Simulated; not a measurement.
# CHSi (doublet): wave-function methods side by side at distance Si1–C2 = 1.888 Å, cc-pVDZ, part 2 of 2

Gaussian basis; cc-pVDZ, core rule «outside noble gas», up to 6 orbitals frozen. Earlier steps stand in the parts before.

**11. CASSCF and MRCISD+Q, 9 electrons in 9 orbitals**

The input, in.yaml:

```yaml
crystal:
  periodic: [false, false, false]
  atoms:
    - {symbol: Si, position_ang: [0.000000, 0.000000, 1.618474]}
    - {symbol: C, position_ang: [0.000000, 0.000000, -0.269526]}
    - {symbol: H, position_ang: [0.000000, 0.000000, -1.348949]}
basis:
  gaussian: {orbitals: cc-pVDZ}
magnetization: {spin_polarized: false, initial_magnetization: 1}
correlation: {method: fic_mrcisd_q, electrons: outside_noble_gas, active_space: {window: {electrons: 9, orbitals: 9}, shells: [{species: C, l: s, shell: 2}, {species: C, l: p, shell: 2}, {species: H, l: s, shell: 1}, {species: Si, l: s, shell: 3}, {species: Si, l: p, shell: 3}]}}
```

Command:

```sh
$ dft run in.yaml --threads 1 --pin off --events-out ev --progress --plain --max-ram 2393MiB
```

Log, cut to the lines that bear on the results:

```text
Functional definition: HF
  name "HF"
  cite "Fock, Z. Phys. 61, 126 (1930) doi:10.1007/BF01340294"
  parent pbe
[...]
665 factors; integrals over basis functions are off by at most 1.5e-7 eV
[...]
mean field -8904.22156611 eV, -327.2241070565 hartree, gradient 4.9e-6 eV, S^2 0.750000; 9 other end points of the search recorded, 0 dependent functions left out
reference -8904.22156611 eV, -327.2241070565 hartree; 11, 10 occupied and 26, 27 virtual orbitals, 665 factors
state -8907.36789648 eV, -327.3397325648 hartree
contracted CI cycle   1: correlation 0.00000000 eV, 0.0000000000 hartree, residual 1.40e1 eV
contracted CI cycle   2: correlation -3.14680449 eV, -0.1156429321 hartree, residual 2.87e0 eV
contracted CI cycle   3: correlation -3.27037039 eV, -0.1201838952 hartree, residual 6.00e-1 eV
contracted CI cycle   4: correlation -3.27572057 eV, -0.1203805106 hartree, residual 1.44e-1 eV
contracted CI cycle   5: correlation -3.27602782 eV, -0.1203918019 hartree, residual 3.70e-2 eV
contracted CI cycle   6: correlation -3.27604825 eV, -0.1203925527 hartree, residual 9.42e-3 eV
contracted CI cycle   7: correlation -3.27604953 eV, -0.1203925997 hartree, residual 2.41e-3 eV
contracted CI cycle   8: correlation -3.27604962 eV, -0.1203926028 hartree, residual 6.12e-4 eV
state -8907.36789648 eV, -327.3397325648 hartree; corrected -8910.85992776 eV, -327.4680623473 hartree
Total energy: -8910.85992776 eV, -327.4680623473 hartree
Checks for a lower state left out: starts, orbital_swaps
```

Run time: 9.5 s. Hardware: 1 thread of Arm Neoverse N1, shared host; peak memory 0.33 GiB.

From the report: 3,960 determinants; active occupations 1.98, 1.97, 1.95, 1.87, 0.98, 0.13, 0.06, 0.04, 0.02.

**12. CASSCF and NEVPT2, 9 electrons in 9 orbitals**

The input, in.yaml:

```yaml
crystal:
  periodic: [false, false, false]
  atoms:
    - {symbol: Si, position_ang: [0.000000, 0.000000, 1.618474]}
    - {symbol: C, position_ang: [0.000000, 0.000000, -0.269526]}
    - {symbol: H, position_ang: [0.000000, 0.000000, -1.348949]}
basis:
  gaussian: {orbitals: cc-pVDZ}
magnetization: {spin_polarized: false, initial_magnetization: 1}
correlation: {method: sc_nevpt2, electrons: outside_noble_gas, active_space: {window: {electrons: 9, orbitals: 9}, shells: [{species: C, l: s, shell: 2}, {species: C, l: p, shell: 2}, {species: H, l: s, shell: 1}, {species: Si, l: s, shell: 3}, {species: Si, l: p, shell: 3}]}}
```

The command is unchanged.

Log, cut to the lines that bear on the results:

```text
Functional definition: HF
  name "HF"
  cite "Fock, Z. Phys. 61, 126 (1930) doi:10.1007/BF01340294"
  parent pbe
[...]
665 factors; integrals over basis functions are off by at most 1.5e-7 eV
[...]
mean field -8904.22156611 eV, -327.2241070565 hartree, gradient 4.9e-6 eV, S^2 0.750000; 9 other end points of the search recorded, 0 dependent functions left out
reference -8904.22156611 eV, -327.2241070565 hartree; 11, 10 occupied and 26, 27 virtual orbitals, 665 factors
state -8907.36789648 eV, -327.3397325648 hartree
state -8907.36789648 eV, -327.3397325648 hartree; corrected -8910.04029990 eV, -327.4379415792 hartree
Total energy: -8910.04029990 eV, -327.4379415792 hartree
Checks for a lower state left out: starts, orbital_swaps
```

Run time: 6.5 s. Hardware: 1 thread of Arm Neoverse N1, shared host.

From the report: 3,960 determinants; active occupations 1.98, 1.97, 1.95, 1.87, 0.98, 0.13, 0.06, 0.04, 0.02.

**13. Natural occupations**

Natural occupations of the CASSCF valence state about the gap (report; correlated orbitals 1 to 9): 1.978, 1.974, 1.950, 1.872, 0.978, 0.132, 0.057, 0.039, 0.021. The count of effectively unpaired electrons, Σ n²(2 − n)², is 1.15; a single determinant of this spin has 1.

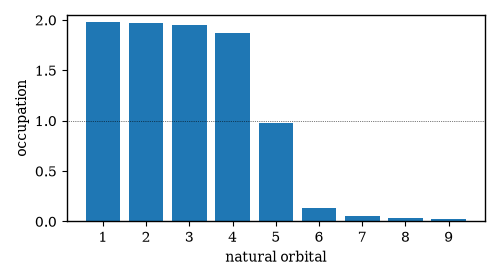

Natural occupations of the CASSCF valence state.

**14. All levels against the top one**

No level here is safe as a reference; RCCSDT(Q) serves as a yardstick only. Rows without a time come out of other runs: HF, MP2 and CCSD of CCSD(T), CCSDT of CCSDT(Q), CASSCF and MRCISD of the multireference runs.

```tsv
method	energy from the lowest RHF (kJ/mol)	from RCCSDT(Q) (kJ/mol)	time
RHF	0.0	+641.6	
UHF	-70.5	+571.1	
RMP2	-526.3	+115.3	
UMP2	-473.5	+168.1	
CISD	-551.0	+90.6	2.4 s
RCCSD	-602.3	+39.3	
UCCSD	-602.0	+39.6	
RCCSD(T)	-634.0	+7.6	4.8 s
UCCSD(T)	-628.7	+12.9	7.5 s
BCCD(T)	-633.5	+8.1	5.5 s
RCCSDT	-638.0	+3.6	
UCCSDT	-638.5	+3.1	
RCCSDT(Q)	-641.6	0	19 s
UCCSDT(Q)	-642.4	-0.8	21 s
CASSCF pair	-93.5	+548.1	
NEVPT2 pair	-531.1	+110.5	2.7 s
MRCISD pair	-575.3	+66.3	
MRCISD+Q pair	-630.3	+11.3	3.3 s
CASSCF valence	-303.6	+338.0	
NEVPT2 valence	-561.4	+80.2	6.5 s
MRCISD valence	-619.7	+21.9	
MRCISD+Q valence	-640.5	+1.1	9.5 s
```

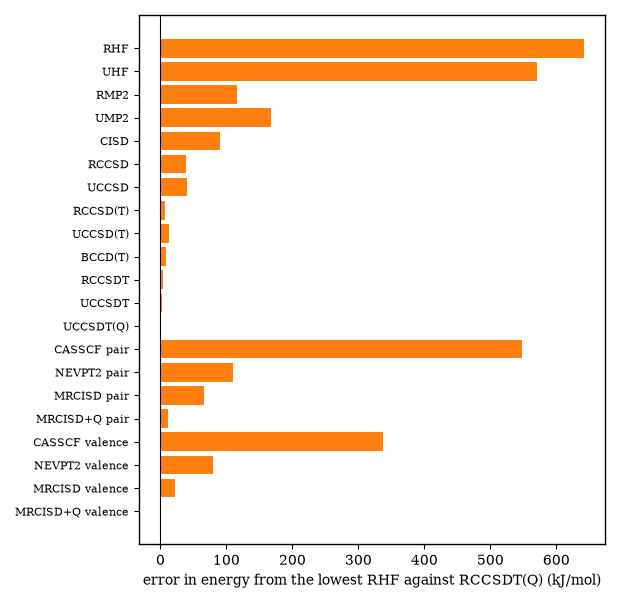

How far each level lands from RCCSDT(Q).

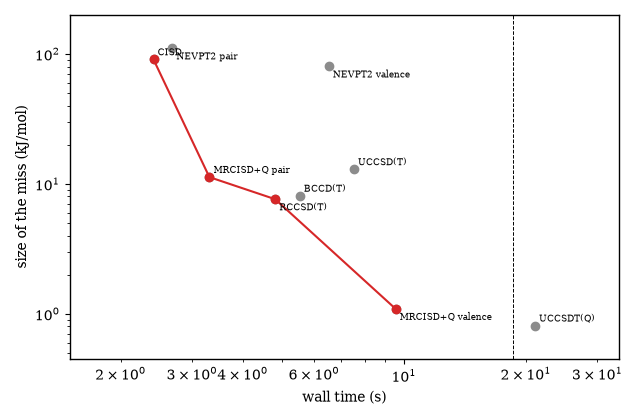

Accuracy for the time spent; red marks the levels that beat every quicker one drawn (of those quicker than the yardstick), and the dashed line is the time of RCCSDT(Q). Times are from a shared host.

**15. Summary of results**

This closing draws on all 2 parts.

| quantity | value |
| --- | --- |
| RCCSDT(Q) below the RHF energy | -6.6497 eV |
| RMP2 from RCCSDT(Q) | +115.3 kJ/mol |
| UMP2 from RCCSDT(Q) | +168.1 kJ/mol |
| RCCSD from RCCSDT(Q) | +39.3 kJ/mol |
| RCCSD(T) from RCCSDT(Q) | +7.6 kJ/mol |
| UCCSD(T) from RCCSDT(Q) | +12.9 kJ/mol |
| UCCSDT(Q) from RCCSDT(Q) | -0.8 kJ/mol |
| NEVPT2 pair from RCCSDT(Q) | +110.5 kJ/mol |
| MRCISD+Q pair from RCCSDT(Q) | +11.3 kJ/mol |
| NEVPT2 valence from RCCSDT(Q) | +80.2 kJ/mol |
| T1 diagnostic | 0.034 |
| effectively unpaired electrons | 1.15 |

What this shows: RCCSD(T) misses by +7.6 kJ/mol, 1.2 % of the correlation energy. CCSD(T) misses by +7.6 kJ/mol on the restricted determinant and by +12.9 kJ/mol on the unrestricted one; the two need not hold the same state or core. One determinant dominates. Warnings: spin contamination.
